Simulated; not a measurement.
# The self-interstitial Mg_i (6-fold void) in MgSc2S4 (Fd-3m) at charge −1, part 2 of 2

How does the lattice of MgSc2S4 (Fd-3m) respond to Mg_i (6-fold void) at charge −1, and which states lie at the filling edge? The model is a cell of 56 host atoms with 1 Mg put in.

Plane-wave PAW DFT, PBEsol; relaxation and single points of a defect supercell at fixed charge in a uniform background.

So far: The starting structure; Relaxing the atoms, PBEsol.

## Step 2: Relaxing the atoms, PBEsol (continued)

Level of this step: plane-wave PAW DFT, PBEsol; relaxation of all atoms of a defect supercell at fixed charge in a uniform background.

The steps of the relaxation:

```csv
step,energy less that of the first step (eV),largest force component (eV/Å)
1,0.0000,3.0194
2,-1.9416,1.0476
3,-2.3245,0.2599
4,-2.3751,0.0846
5,-2.3762,0.1901
6,-2.3793,0.0409
7,-2.3819,0.0108
```

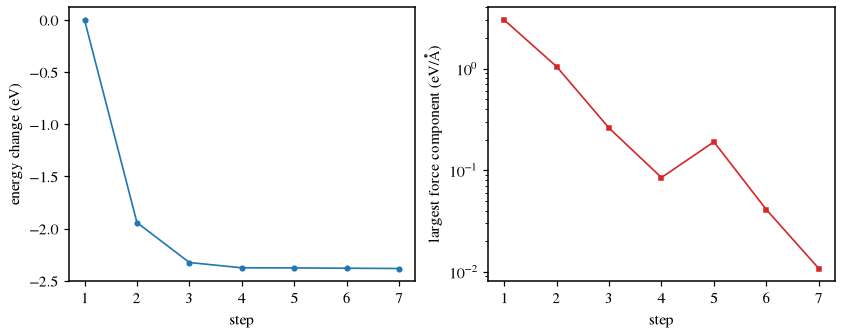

Energy and largest force along the relaxation.

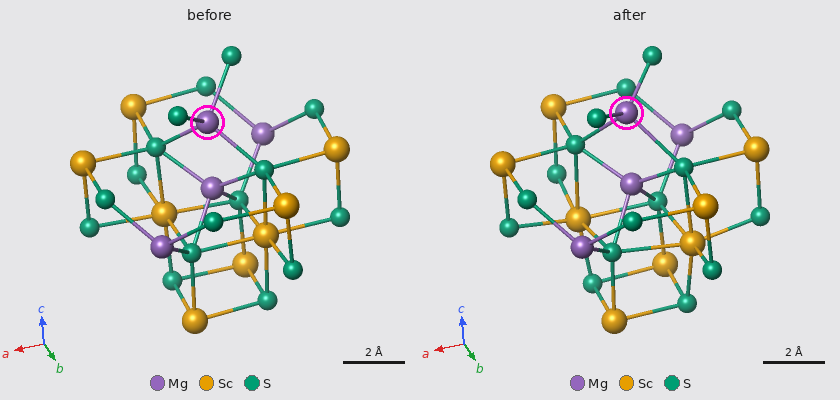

Before and after: the atoms that start within 5 Å of the centre. Mg5, which moves most, is ringed if it is among them.

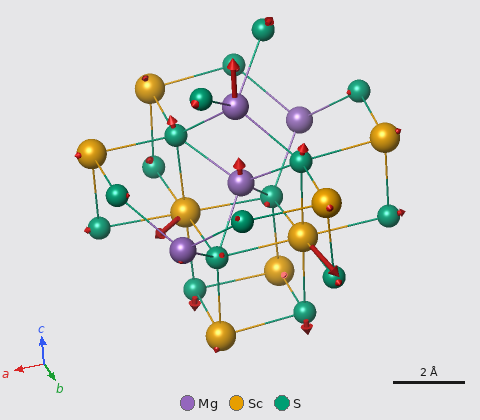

Displacements in the relaxation from the typed sites near the centre, exaggerated; the longest in the cell stands for 0.41 Å.

The atoms that moved most (Å, from the sites as typed, ahead of the random displacement):

```csv
atom,dx,dy,dz,length
Mg5,-0.009,-0.005,0.411,0.411
Sc21,-0.192,0.178,-0.279,0.382
Sc17,0.178,-0.192,-0.277,0.381
Mg57,0.005,0.006,0.179,0.179
S45,-0.007,0.008,-0.154,0.154
S33,0.009,-0.007,-0.153,0.154
S53,-0.019,0.019,0.126,0.129
S25,0.019,-0.019,0.125,0.128
```

The largest force component ends at 0.0108 eV/Å, within the tolerance of 0.02 eV/Å. The energy fell by 2.38 eV, counted from the randomly displaced start.

Neighbours of Mg57 at the end:

| atom | distance (Å) |
| --- | --- |
| S25 | 2.300 |
| S53 | 2.300 |
| S29 | 2.394 |
| S49 | 2.400 |
| Mg5 | 2.796 |
| Sc17 | 2.830 |
| Sc21 | 2.830 |
| Mg4 | 3.758 |
| Mg1 | 3.764 |

## Step 3: Levels and charges at this geometry

The relaxed structure is kept and the sampling changed to a 2×2×2 shifted mesh. This run also reports how far each state near the gap is spread, and the spin density at the nuclei.

The sampling is now a 2×2×2 shifted mesh.

The input, qm1_M1.point/input.yaml:

```yaml
crystal:
  checkpoint: "../qm1_M1.relax.run"
  host: checkpoint
total_charge: -1
basis:
  ecutwfc: 420
  xc_grid: 2
hamiltonian:
  xc: pbesol
kpoints:
  mp_grid: { grid: [2, 2, 2], shift: [0.5, 0.5, 0.5] }
magnetization:
  spin_polarized: true
  initial_magnetization: 1
  spin_locking: { lock_magnetization: hard }
scf:
  occupations: { method: fermi_dirac, width: 0.01 }
  max_iter: 60
output:
  forces: true
  eigenvalues: true
  charged_corrections:
    epsilon: 6.61
    static_epsilon: 15.67
    defect_position: [0.25, 0.25, 0.007651]
  eigenstates: { localisation: true }
  populations: true
  efg: {}
checkpoint:
  read: "../qm1_M1.relax.run"
  write: "../qm1_M1.point.run"
  compress: false
  write_wavefunctions: false
  write_every: 100000
```

Command:

```console
> dft run input.yaml --threads 4 --pin off --max-ram 14131MiB --backend cpu --events-out ev --progress --plain --runs-dir out
```

Numbers of over 12 decimals in the logs are rounded to 6 here.

What it wrote:

```text
[...]
crystal.checkpoint: the structure is that of <dir>, a `relax` run, at its step 7: its result, under pbesol at a charge of -1 e; 57 atoms read, 0 with a starting moment; crystal.structure_sha256 for this input is
[...]
Crystal: 57 atoms, lattice volume = 1184.527 Å³
Basis set: ecut = 420 eV, 23031 PW (Γ), exchange–correlation on 144×144×144 points (8 copies of the dense FFT grid, shifted against one another)
Bands: 287, of which v1, the nominal top of the filled ones, is band 230 counted from 1 (229 counted from 0)
Symmetry: 1 space group operations
[...]
k-points: 4 of 8 (time reversal used)
[...]
Stability of the state it starts from, as read at its close in the collinear treatment: not read negative (Ritz values of 1 − χ₀K, real part plus size of imaginary part, from 1.1 to 1.2, by its mixing steps under no symmetry); [...]
Starting moments: Σ|m| = 1 μB on 57 of 57 sites; this step starts from the density that it was given
[...]
iter 1 solved again at ethr=1.99e-6 eV; its pass at ethr=3.10e-3 eV (dr2=9.12e-3 eV) is discarded
[...]
SCF iter  10: F=-79399.544831 eV  HF=-79399.544831 eV  |F-HF|=1.09e-8  |Δ(HF+E_count)|=   1.12e-9  Δρ=4.48e-7 (↑4.48e-7 ↓3.31e-7)  dr2=1.85e-8  dr2_m=1.63e-10  M=1.000 μB ∫|m|=1.114 μB  ethr=2.18e-11  ⟨swp⟩=3.0  Hψ=4936  notcnv=0
SCF 1 converged in 10 iterations: F = -79399.544831 eV  dr2 = 1.85e-8
[...]
SCF converged after 10 iterations
[...]
Magnetization: 1.0000 μB (230.0000 up, 229.0000 down)
Absolute magnetization: 1.1116 μB (∫|ρ↑−ρ↓|, with the PAW one-centre terms)
[...]
Per-site moments (μB) at R_I (Å): [(0.000234664, 0.992730), (-7.864409806596275e-5, 0.993282), (-8.155895017965258e-5, 0.993200), [... 54 left out ...]
Free energy (F): -79399.544831 eV
[...]
Internal energy: -79399.541833 eV  (E = F + TS)
E sigma→0 (E₀):  -79399.543332 eV
Entropy (-TS):   -0.002998 eV (-0.053 meV/atom)
Fermi energy:    8.077188 (↑ 8.081086, ↓ 8.055677) eV
[...]
--- Forces (eV/Å), atoms counted from 1 ---
  atom   1  Mg    -0.00943731    -0.00601793    -0.00612349
  atom   2  Mg     0.00900330     0.00835763     0.00935550
  [... 1 atom left out ...]
  atom   4  Mg     0.01073574     0.00815978     0.01190144
  atom   5  Mg     0.00665673     0.00461524     0.01159690
  [... 11 atoms left out ...]
  atom  17  Sc     0.01873874     0.00041456     0.01603927
  [... 3 atoms left out ...]
  atom  21  Sc    -0.00373680     0.01629860     0.01854808
  [... 3 atoms left out ...]
  atom  25  S     -0.00938715     0.00755735     0.02374279
  [... 3 atoms left out ...]
  atom  29  S     -0.04740441    -0.04758916    -0.02347683
  [... 19 atoms left out ...]
  atom  49  S      0.00464789     0.00431712     0.02204671
  [... 3 atoms left out ...]
  atom  53  S      0.00735447    -0.00689324     0.02032763
  [... 3 atoms left out ...]
  atom  57  Mg     0.01038857     0.01081592    -0.03916911
  max |Σ_I F_I| component: 1.17e-5 eV/Å
--- PAW observables at the nuclei: V_zz in 10²¹ V/m², potentials from the cell's mean, atoms counted from 1 ---
  atom   1  Mg V_zz =    +0.372298   η = 0.7992   by run symmetry: allowed
            electrostatic potential = -1100.846094 V   contact ρ = 7763.899176 e/Å³   contact ρ_s (e/Å³): all electrons +0.008719, valence +0.008574
  [... 4 lines on atoms farther from the defect left out ...]
  atom   4  Mg V_zz =    +0.335650   η = 0.9292   by run symmetry: allowed
[...]
atom   5  Mg V_zz =    -2.579574   η = 0.4340   by run symmetry: allowed
[...]
atom  17  Sc V_zz =    +2.229363   η = 0.3318   by run symmetry: allowed
[...]
atom  21  Sc V_zz =    +2.238773   η = 0.3320   by run symmetry: allowed
[...]
atom  25  S  V_zz =    -4.044967   η = 0.7002   by run symmetry: allowed
[...]
atom  29  S  V_zz =    +0.775315   η = 0.5650   by run symmetry: allowed
[...]
atom  49  S  V_zz =    +0.735142   η = 0.7553   by run symmetry: allowed
[...]
atom  53  S  V_zz =    -4.046369   η = 0.7012   by run symmetry: allowed
[...]
atom  57  Mg V_zz =    +1.926460   η = 0.7934   by run symmetry: allowed
[...]
--- Charged-cell corrections in eV (Makov–Payne, q = -1.000 e, ε = 6.610 of the electrons, 15.670 with the ions) ---
[...]
E_corr1          = +0.292086  (monopole, q²α_M/2εL)
  F Makov-Payne    = n/a  (the rows are of the electrons' constant alone; dft place-levels tells what screens the charge)
[...]
--- Band table (eV; the first three rows and the last of 8) ---
[...]
[... further k-points left out ...]
--- Löwdin populations: 57 sites ---
  site symbol       q [e]    m [muB]
     0     Mg      8.5922     0.0005
     1     Mg      8.5841    -0.0002
  [... 1 atom left out ...]
     3     Mg      8.5913     0.0004
     4     Mg      8.6130     0.0001
  [... 11 atoms left out ...]
    16     Sc     10.3037     0.1101
  [... 3 atoms left out ...]
    20     Sc     10.3035     0.1101
  [... 3 atoms left out ...]
    24      S      6.8384    -0.0020
  [... 3 atoms left out ...]
    28      S      6.8506    -0.0008
  [... 19 atoms left out ...]
    48      S      6.8440    -0.0008
  [... 3 atoms left out ...]
    52      S      6.8390    -0.0019
  [... 3 atoms left out ...]
    56     Mg      8.5755     0.0015
  spilling = 0.005555 (of n_electrons = 459.000000)
```

Wall time 4.2 min (4 threads of Arm Neoverse V1, shared host); peak memory 6.4 GiB.

Under PBEsol at a 2×2×2 shifted mesh the largest force component on this structure is 0.05 eV/Å.

States next to the filling edge at the first k-point, on the run's own zero (eigenstates.tsv). The participation number counts the atoms that a state is spread over, of 57; bands count from 0.

| spin | band | energy (eV) | occupation | participation | largest share on | share |
| --- | --- | --- | --- | --- | --- | --- |
| down | 223 | 5.541 | 1.00 | 31.6 | S41 | 0.07 |
| down | 224 | 5.554 | 1.00 | 29.3 | S52 | 0.08 |
| down | 225 | 5.635 | 1.00 | 31.2 | S30 | 0.06 |
| down | 226 | 5.893 | 1.00 | 31.4 | S44 | 0.07 |
| down | 227 | 5.912 | 1.00 | 30.7 | S44 | 0.07 |
| down | 228 | 7.992 | 1.00 | 37.8 | Sc10 | 0.05 |
| down | 229 | 8.140 | 0.00 | 30.5 | Sc21 | 0.05 |
| down | 230 | 8.143 | 0.00 | 25.9 | Sc13 | 0.10 |
| down | 231 | 8.260 | 0.00 | 28.5 | Sc17 | 0.07 |
| down | 232 | 8.316 | 0.00 | 31.4 | Sc17 | 0.06 |
| down | 233 | 8.367 | 0.00 | 31.6 | Sc13 | 0.07 |
| up | 224 | 5.547 | 1.00 | 29.6 | S52 | 0.08 |
| up | 225 | 5.630 | 1.00 | 31.1 | S30 | 0.06 |
| up | 226 | 5.888 | 1.00 | 31.1 | S44 | 0.07 |
| up | 227 | 5.907 | 1.00 | 30.9 | S44 | 0.07 |
| up | 228 | 7.967 | 1.00 | 37.2 | Sc17 | 0.05 |
| up | 229 | 8.054 | 0.94 | 28.0 | Sc20 | 0.07 |
| up | 230 | 8.116 | 0.03 | 24.3 | Sc13 | 0.10 |
| up | 231 | 8.213 | 0.00 | 26.0 | Sc21 | 0.09 |
| up | 232 | 8.260 | 0.00 | 30.8 | Sc19 | 0.05 |
| up | 233 | 8.333 | 0.00 | 31.7 | Sc13 | 0.07 |
| up | 234 | 8.537 | 0.00 | 17.2 | Sc21 | 0.13 |

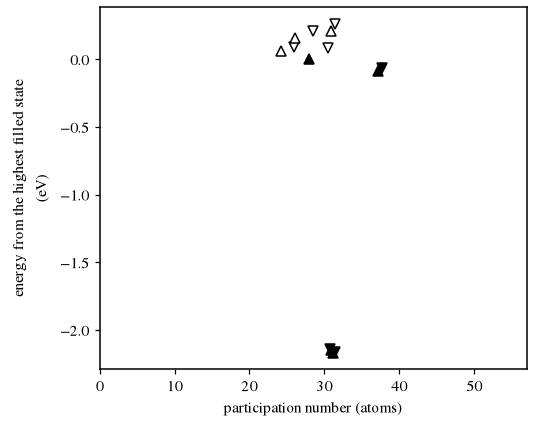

States next to the filling edge at the first k-point: energy against spread. Filled marks are occupied, open marks empty; triangles up and down are the spins.

Under PBEsol at the first k-point of a 2×2×2 shifted mesh, the highest filled state is spin up, spread over 28 of 57 atoms, and the lowest empty one, 0.06 eV above it, is spin up, spread over 24 of 57 atoms.

Löwdin populations of the atoms near the centre, and their excess over far atoms of the same element, which can also hold differences between inequivalent host sites (the log counts sites from 0):

```
atom  distance from the centre (Å)  electrons  excess
Mg57                          0.18      8.575  -0.009
 S49                          2.27      6.844   0.132
 S29                          2.28      6.851   0.139
 S53                          2.39      6.839   0.127
 S25                          2.39      6.838   0.127
Sc17                          2.72     10.304   0.068
Sc21                          2.72     10.303   0.068
 Mg5                          2.97      8.613   0.029
```

The largest moments in the atoms' spheres: Sc17 0.06, Sc21 0.06, Sc24 0.06, Sc20 0.06, Sc9 0.03, Sc13 0.03 μB.

Isotropic hyperfine couplings from the contact spin densities (Fermi contact term with core polarisation, no dipolar part), the largest:

```
atom  isotope  distance from the centre (Å)  contact spin density (e/Å³)  A (MHz)
Sc24     45Sc                          5.82                      -0.0440     -7.1
Sc20     45Sc                          5.82                      -0.0439     -7.1
Sc16     45Sc                          6.92                      -0.0232     -3.7
Sc12     45Sc                          6.93                      -0.0231     -3.7
Mg57     25Mg                          0.18                       0.0909     -3.7
Sc17     45Sc                          2.72                      -0.0197     -3.2
Sc21     45Sc                          2.72                      -0.0195     -3.1
Sc18     45Sc                          5.75                      -0.0140     -2.3
Sc23     45Sc                          5.75                      -0.0139     -2.2
Sc11     45Sc                          4.42                      -0.0136     -2.2
```

From the caveats of place-levels on the PBEsol run of this state at a 2×2×2 shifted mesh, each cut to its opening words:

- charge −1 (1 μB): it parts from the run at its places by a charge that spreads by about 4.7 Å along one vector (1.8 Å or more is wide), by its potential at epsilon 6.61, taken [...]
- charge −1 (1 μB): a band-filling correction moves a carrier to the host's band edge, which changes its energy by -0.691 eV
- charge −1 (1 μB): its displacements don't fall off away from the defect: farther atoms stand 0.066 Å off the host's places

## Step 4: Outcome

* charge: −1
* total moment: 1.00 μB, locked in the input
* energy gained in the first finished relaxation of this state as set up: 2.38 eV, from the start as set up
* largest displacement from the places given at the start: 0.41 Å
* neighbours of Mg57: S 2.30, S 2.30, S 2.39, S 2.40, Mg 2.80, Sc 2.83, Sc 2.83 Å
* highest filled state at the first k-point: spin up, spread over 28 of 57 atoms
* lowest empty state at the first k-point: 0.06 eV above it, spin up, spread over 24 of 57 atoms

In words: At charge −1 the cell relaxes by 2.38 eV from its start (a figure that depends in part on that start) in its first finished relaxation; after the last one (PBEsol) atoms stand up to 0.41 Å from the places given at the start; at the first k-point the highest filled state is spread over 28 of 57 atoms and the lowest empty one lies 0.06 eV above it. place-levels (PBEsol) holds charge −1 at 1 μB, and puts (0/−1) at 1.46 eV (with band filling) (no change of the lowest state) above the valence top, with a gap of 1.46 eV. The energy fell by 2.382 eV from the randomly displaced start; against the sites as typed, Mg5 ends farthest off, by 0.41 Å. Against a neutral run at the same places, place-levels reads the difference in charge as wide (4.68 Å where it is widest against the cell, wide from 1.83 Å); the carrier so read can be that of either run. Under PBEsol at a 2×2×2 shifted mesh, the place-levels run that reads this state adds a band-filling term of -0.69 eV, which it does where it finds carriers beyond a band edge of the host. Under PBEsol the spin or a carrier reads as spread out; as far as it is, those hyperfine couplings shrink as the cell grows and aren't those of a centre alone. Limits: PBEsol makes the gap too small and tends to spread out bound carriers.

[Logs are printed without paths, hosts, clocks, repeated set-up lines and the standing remarks that a program may print on its own settings, such as how far it seeks lower states.]

[Hosts, paths, dates, database ids (printed as entryN), source tags and the programs' standing remarks are cut or masked in the printed files.]

[A defect's name tells the site on which it was built; relaxed atoms can leave that site.]

[For some hosts the program warned that the k-mesh of the response run may be too coarse for force constants and the static dielectric constant; such warnings are not shown here.]
